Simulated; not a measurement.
# Relaxation around Lu on the Ba site in BaO

Lu on the Ba site in BaO, a crystal with space group Fm3̄m: neutral, in a supercell of 54 atoms whose total spin moment was set to 1 μB. The atoms were relaxed with r²SCAN.

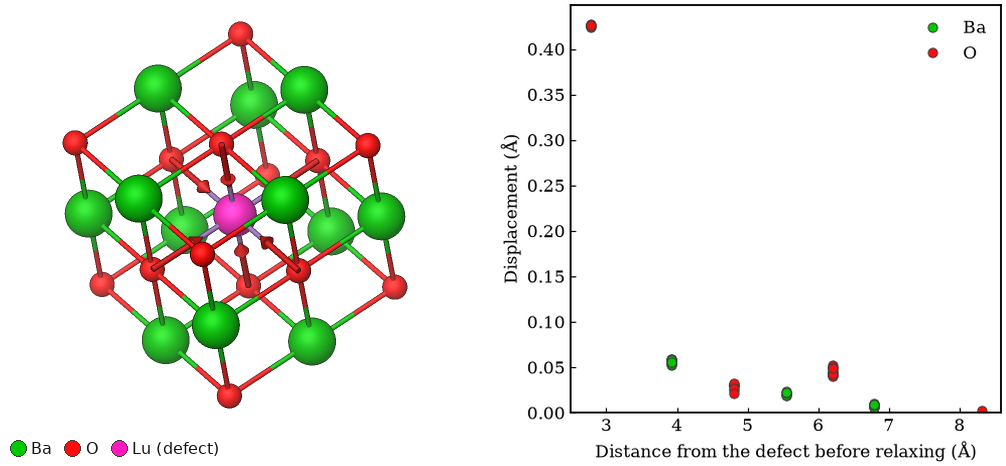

Left: the surroundings of the defect before relaxing, with arrows 4 times as long as the displacements. Right: how far each other atom moves.

The nearest neighbours of the Lu atom are six O. Their distance from it shrinks from 2.77 to 2.35 Å on average. The largest displacement of another atom is 0.43 Å; beyond 5.9 Å, half the shortest distance between a defect and its periodic image, no atom moves by more than 0.06 Å.

Cost of the run (relaxation of atoms, r2SCAN, spin-polarised, Ba26LuO27, 54 atoms, k-mesh 1×1×1, cutoff 500 eV): 11 min of wall time on 4 threads of Arm Neoverse V2, shared host.
